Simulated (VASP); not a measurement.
# Electron bands of TiAl₃

TiAl₃, tetragonal, space group I4/mmm (No. 139), with a = 3.806 Å and c = 8.518 Å. These bands were computed with PBE in VASP (8 × 8 × 8 k-points). Zero is the Fermi level.

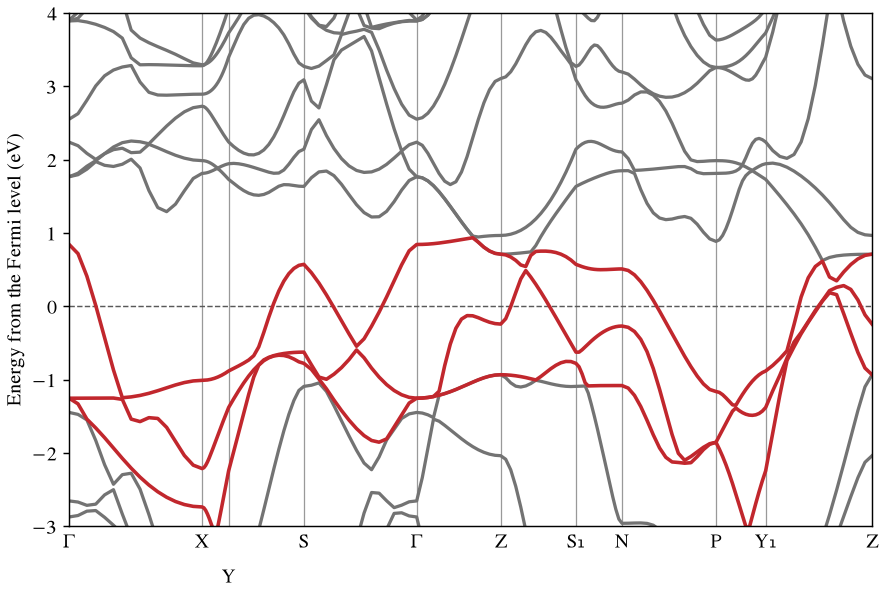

Three bands cross the Fermi level on these lines, so there is no gap. The lowest of them runs from −3.11 eV between Y and X (about 47 % of the way from Y) to 0.18 eV between Z and Y₁ (about 40 % of the way from Z). Another, higher up, runs from −2.21 eV at X to 0.49 eV between Z and S₁ (about 33 % of the way from Z). The run says nothing on whether this crystal structure is the stable one.

Run time: 6.5 min on 2 MPI ranks of AMD EPYC 7R43 (Zen 3), shared host (VASP, SCF and bands, PBE+D4, TiAl3, 4 atoms, k-mesh 8×8×8, cutoff 400 eV).
